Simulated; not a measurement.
**AlN (P6_3mc): band structure in Python**

The task is a band structure, for AlN (P6_3mc).

The COD entry's cell or inner coordinates are ideal or old and differ from later refinements, so a difference from it is no clean test against experiment.

Program: an electronic-structure code through its Python package. Level of theory: DFT PBE, plane waves, PAW. These are calculated values, not measurements.

**What was measured.**

From “Self-assembly of well-separated AlN nanowires directly on sputtered metallic TiN films”, 2019, arxiv:1910.07391, for a bulk crystal of AlN at 10 K: band gap 6.034 eV (an exciton energy, a little under the gap).

The results are compared with them further down.

### Step 1. The structure

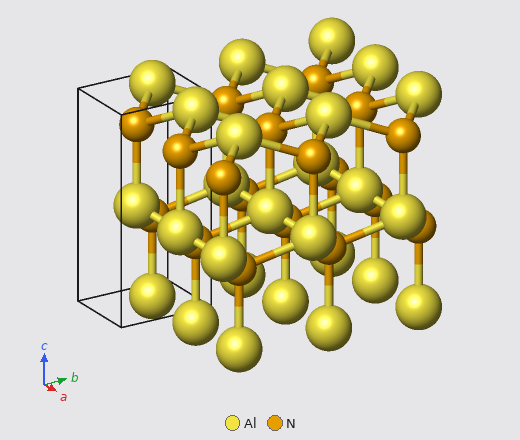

The structure that the script starts from, seen slightly off an axis (aluminium yellow, nitrogen amber). 3×3×1 cells are drawn. Atoms on cell faces are repeated.

The script holds or builds the structure itself.

### Step 2. The code

The input, run_bands.py:

```python
"""Bands of AlN along a path through the zone."""

from pathlib import Path
import warnings

import dft
import numpy as np

params = {
    "smearing": "cold",
    "k_length": 17,
    "n_empty": 6,
}


def main() -> None:
    warnings.simplefilter("ignore", dft.DeckWarning)

    lattice = dft.Lattice.of(
        [3.113, 0.0, 0.0],
        [-1.5565, 2.69594, 0.0],
        [0.0, 0.0, 4.981],
    )
    sites = [
        ("Al", [1 / 3, 2 / 3, 0.0]),
        ("Al", [2 / 3, 1 / 3, 0.5]),
        ("N", [1 / 3, 2 / 3, 0.38]),
        ("N", [2 / 3, 1 / 3, 0.88]),
    ]
    system = dft.Crystal(lattice=lattice)
    for symbol, position in sites:
        system = system.atom(symbol, position)

    # high-symmetry points in fractions of the reciprocal vectors
    path = [
        ("G", (0.0, 0.0, 0.0)),
        ("M", (0.5, 0.0, 0.0)),
        ("K", (0.33333, 0.33333, 0.0)),
        ("G", (0.0, 0.0, 0.0)),
        ("A", (0.0, 0.0, 0.5)),
        ("L", (0.5, 0.0, 0.5)),
    ]
    calculation = (
        system.calculation()
        .occupations(params["smearing"])
        .kpoints(length=params["k_length"])
        .band_structure([point for _, point in path], intervals=10)
        .scf(extra_bands=params["n_empty"])
        .density()
        .potential()
        .electron_localization_function()
        .output_files(volumetric_format="npy")
    )
    session = calculation.session()
    planned = session.plan(threads=1)
    out = planned.execute()
    rep = out.report

    print("%-22s %14.5f eV" % ("F = E - TS", rep["free_energy_ev"]))
    print("%-22s %14.5f eV" % ("E", rep["internal_energy_ev"]))
    print("%-22s %14.5f eV" % ("Harris-Foulkes", rep["harris_foulkes_ev"]))
    print("%-22s %14.5f eV" % ("Fermi level", rep["fermi_energy_ev"]))

    folder = Path(out.write_results("fields"))
    print("densities in e/A^3, potentials in eV, ELF without unit")
    for name in sorted(p.name for p in folder.glob("*.npy")):
        field = np.load(folder / name)
        print(f"{name:16s} {str(field.shape):16s} min {field.min():10.4f}  mean {field.mean():10.4f}  max {field.max():10.4f}")

    rho = out.density()
    total = sum(ch.density_e_per_ang3 for ch in rho.channels[:2]) if len(rho.channels) < 3 else rho.channels[0].density_e_per_ang3
    print("grid", rho.dims, "electrons", round(float(total.mean() * rho.cell_volume_ang3), 4))
    profile = total.mean(axis=(0, 2))
    print("planar average along grid axis 1 (e/A^3):")
    print(np.array2string(profile[:: max(len(profile) // 16, 1)], precision=4))

    bands = out.band_structure()
    fermi = bands.fermi_energy_ev
    print(f"zero of the bands: {fermi:.3f} eV, the Fermi level found on the SCF mesh")
    for spin, channel in enumerate(bands.channels):
        levels = channel.eigenvalues_ev - fermi
        crossing = [b for b in range(levels.shape[1]) if levels[:, b].min() < 0 < levels[:, b].max()]
        print(f"channel {spin}: bands that cross the Fermi level on this path:", [b + 1 for b in crossing] or "none")
        shown = crossing or sorted(np.argsort(np.abs(levels).min(axis=0))[:2])
        for k, row in zip(bands.kpoints_frac, levels[:, shown]):
            print(f"{k[0]:7.3f} {k[1]:7.3f} {k[2]:7.3f}  ", " ".join(f"{e:8.3f}" for e in row))


if __name__ == "__main__":
    main()
```

### Step 3. The run

Command:

```
> python run_bands.py
```

What it wrote:

```text
F = E - TS                -1848.49490 eV
E                         -1848.49490 eV
[...]
Fermi level                   9.29812 eV
densities in e/A^3, potentials in eV, ELF without unit
elf.npy          (24, 24, 36)     min     0.0080  mean     0.3711  max     0.8846
rho.npy          (24, 24, 36)     min     0.0406  mean     0.3827  max     3.6510
v_es.npy         (24, 24, 36)     min   -66.9055  mean     3.3575  max    11.6465
v_tot.npy        (24, 24, 36)     min   -88.0474  mean    -7.3631  max     5.8462
grid (24, 24, 36) electrons 16.0
planar average along grid axis 1 (e/A^3):
[0.1989 0.2047 0.2226 0.254  0.2992 0.353  0.406  0.4508 0.4854 0.5095
 0.5219 0.5245 0.5241 0.5245 0.5219 0.5095 0.4854 0.4508 0.406  0.353
 0.2992 0.254  0.2226 0.2047]
zero of the bands: 9.298 eV, the Fermi level found on the SCF mesh
channel 0: bands that cross the Fermi level on this path: none
  0.000   0.000   0.000     -2.177    2.035
  0.050   0.000   0.000     -2.189    2.199
  0.100   0.000   0.000     -2.232    2.614
  0.150   0.000   0.000     -2.312    3.140
  0.200   0.000   0.000     -2.435    3.654
  0.250  -0.000   0.000     -2.557    4.033
  0.300   0.000   0.000     -2.640    4.146
  0.350  -0.000   0.000     -2.718    4.023
  0.400   0.000   0.000     -2.779    3.839
  0.450   0.000   0.000     -2.819    3.702
  0.500  -0.000   0.000     -2.833    3.641
  0.483   0.033   0.000     -2.874    3.634
  0.467   0.067   0.000     -2.994    3.609
  0.450   0.100   0.000     -3.179    3.556
  0.433   0.133   0.000     -3.411    3.469
  0.417   0.167   0.000     -3.668    3.353
  0.400   0.200   0.000     -3.925    3.222
  0.383   0.233   0.000     -4.121    3.095
  0.367   0.267   0.000     -4.246    2.988
  0.350   0.300   0.000     -4.382    2.916
  0.333   0.333   0.000     -4.543    2.891
  0.300   0.300   0.000     -4.178    3.000
  0.267   0.267   0.000     -3.794    3.327
  0.233   0.233   0.000     -3.414    3.846
  0.200   0.200   0.000     -3.064    4.517
  0.167   0.167   0.000     -2.764    4.674
  0.133   0.133   0.000     -2.530    4.073
  0.100   0.100   0.000     -2.361    3.420
  0.067   0.067   0.000     -2.252    2.775
  0.033   0.033   0.000     -2.194    2.251
  0.000   0.000   0.000     -2.177    2.035
  0.000   0.000   0.050     -2.238    2.086
  0.000   0.000   0.100     -2.374    2.230
  0.000   0.000   0.150     -2.394    2.444
  0.000   0.000   0.200     -2.422    2.705
  0.000   0.000   0.250     -2.456    2.991
  0.000   0.000   0.300     -2.497    3.285
  0.000   0.000   0.350     -2.541    3.572
  0.000   0.000   0.400     -2.590    3.843
  0.000   0.000   0.450     -2.640    4.085
  0.000   0.000   0.500     -2.691    4.289
  0.050   0.000   0.500     -2.717    4.380
  0.100   0.000   0.500     -2.792    4.590
  0.150   0.000   0.500     -2.905    4.749
  0.200   0.000   0.500     -3.040    4.669
  0.250  -0.000   0.500     -3.184    4.368
  0.300   0.000   0.500     -3.321    3.996
  0.350  -0.000   0.500     -3.440    3.652
  0.400   0.000   0.500     -3.531    3.382
  0.450   0.000   0.500     -3.547    3.212
  0.500  -0.000   0.500     -3.524    3.154
```

Wall time 3 s (1 thread of Arm Neoverse V1, shared host); peak memory 0.34 GiB.

Lines on the test bed's own set-up are left out of the output.

### Step 4. The run's own record

The report of the run holds:

```tsv
item	value
SCF cycles in all	4
k-points solved	14
plane waves	809
bands	14
valence electrons	16
free energy (eV)	-1848.49490
Fermi level (eV)	9.298
lowest empty less highest filled level on the mesh, by band count (eV)	4.212
```

### Step 5. Band structure

The run's results hold a band table, bands.tsv.

From bands.tsv, the levels nearest the gap at the path's corners, in eV from the valence-band top:

| point | band 5 | band 6 | band 7 | band 8 | band 9 | band 10 | band 11 | band 12 |
| --- | --- | --- | --- | --- | --- | --- | --- | --- |
| Γ | -0.83 | -0.18 | -0.18 | 0.00 | 4.21 | 6.67 | 10.61 | 11.17 |
| M | -3.32 | -2.05 | -1.76 | -0.66 | 5.82 | 5.83 | 8.20 | 10.29 |
| K | -3.75 | -2.41 | -2.37 | -2.37 | 5.07 | 8.37 | 9.69 | 9.69 |
| Γ | -0.83 | -0.18 | -0.18 | 0.00 | 4.21 | 6.67 | 10.61 | 11.17 |
| A | -0.51 | -0.51 | -0.51 | -0.51 | 6.47 | 6.47 | 10.35 | 10.35 |
| L | -1.43 | -1.43 | -1.35 | -1.35 | 5.33 | 5.33 | 9.30 | 9.30 |

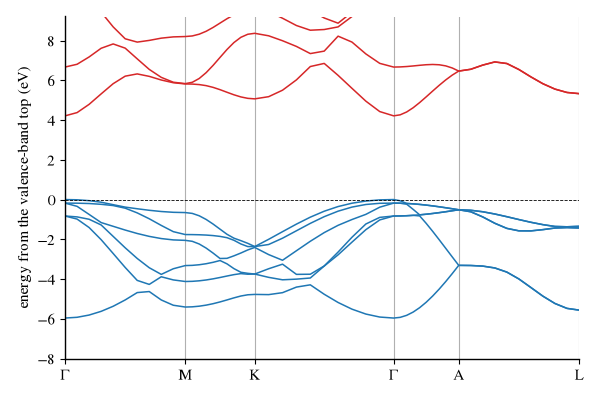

Bands along the path; filled bands blue, empty bands red. Deeper bands lie below the window drawn.

### Step 6. Real-space pictures

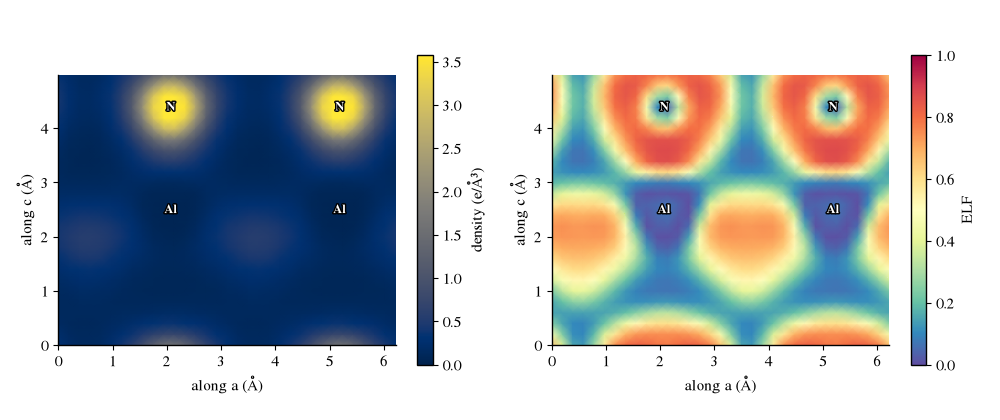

Density (left) and ELF (right) in a lattice plane of the grid's cell (edges 3.11 and 4.98 Å, at 0.333 of the third edge), which holds Al and N. Only atoms in the plane are labelled. Both are smooth fields of the valence electrons: close to the nuclei they are not physical.

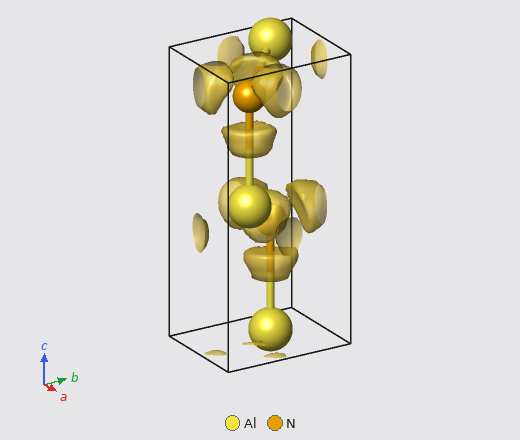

Surface of ELF = 0.83, drawn in one cell.

Outside the cores ELF peaks at 0.89 on the N–Al line, 0.8 Å from N.

### Step 7. What came out

```
                       quantity                              value
                    free energy  -1848.4949 eV (-462.1237 eV/atom)
                gap on the path                    4.21 eV, direct
valence top / conduction bottom                        at Γ / at Γ
  highest ELF outside the cores             0.89, on the N–Al line
```

In words: Along this path the gap is 4.21 eV and direct, from the valence top at Γ to the conduction bottom at Γ. Measured gap of AlN: 6.034 eV (an exciton energy, a little under the gap; 10 K; quoted in “Self-assembly of well-separated AlN nanowires directly on sputtered metallic TiN films”, 2019, arxiv:1910.07391). This calculation gives 4.21 eV (-30.2 %). 2 values of this kind are on record (6.034 to 6.0343 eV); this one was drawn at random. Semilocal functionals underestimate gaps, which is the main cause of such a shortfall; excitons and temperature, left out, lower measured gaps and so can't explain it. What to keep in mind:
- The zero of the levels is a convention of the potentials, so an absolute Fermi energy is no work function.
- Of the deposited cell: the entry's cell lengths or inner coordinates differ somewhat from later room-temperature determinations.
- In a crystal with a gap the Fermi level's place inside it depends on smearing and mesh.
- No functional is typed, so the default, PBE, holds.
- Densities and potentials on the grid are those of the valence electrons, and inside the cores they hang on the potentials used.
- Gaps and levels are Kohn-Sham values on a finite set of k-points.
